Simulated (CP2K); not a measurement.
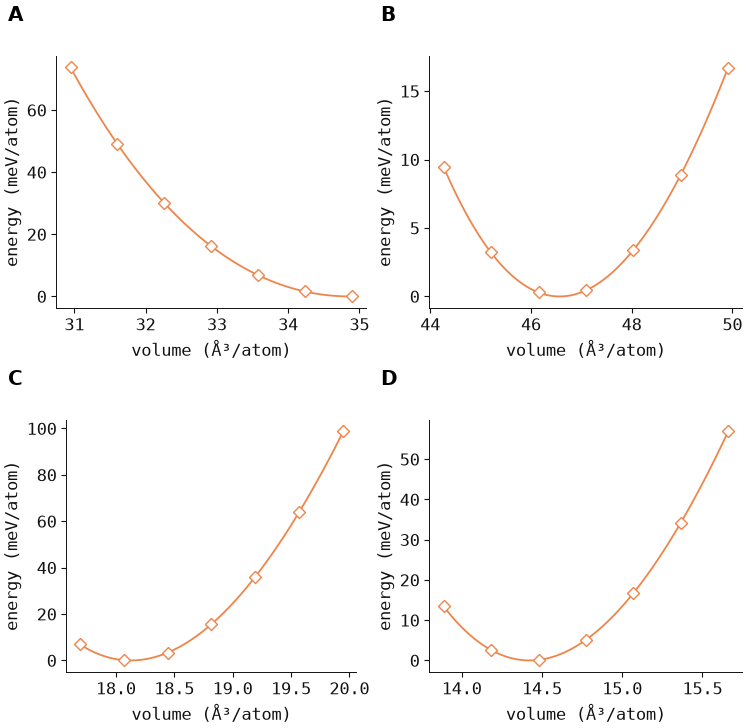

Each panel shows the energy against volume for one of these solids: AlPt, Pm-3m (No. 221); CdTe, F-43m (No. 216); SnTe, F-43m (No. 216); Ta, P6_3/mmc (No. 194).

Method: DFT in Gaussian orbitals with a plane-wave density, no spin polarisation; energies at scaled volumes of the given cell, shape and fractions fixed, counted from the fit's minimum, third-order Birch-Murnaghan fit (CP2K 2026.2). Level: PBEsol.

Q: Match the panels to the solids.

A: A is CdTe (energy from 0.00 meV/atom to 73.72 meV/atom, V0 34.87 Å³/atom, B0 42.5 GPa); B is SnTe (energy from 0.30 meV/atom to 16.71 meV/atom, V0 46.57 Å³/atom, B0 24.7 GPa); C is Ta (energy from 0.14 meV/atom to 98.72 meV/atom, V0 18.13 Å³/atom, B0 203 GPa); D is AlPt (energy from 0.13 meV/atom to 56.87 meV/atom, V0 14.42 Å³/atom, B0 201 GPa).

For AlPt, limits of the calculation: spin-orbit coupling left out, heavy elements.

For CdTe, limits of the calculation: the fit and the printed pressures don't fully agree, or the minimum lies near the end of the range.

For Ta, limits of the calculation: shape and atomic fractions are frozen while scaling, which makes layered, chain and framework solids too stiff.

Timing: 4 timed runs behind this (PBEsol equation of state; inputs of 2 atoms) took 46 s to 19 min of wall time each, on 1 to 2 threads of various AMD EPYC, Arm Neoverse and Intel Xeon processors. The hosts were shared, so the times are rough.
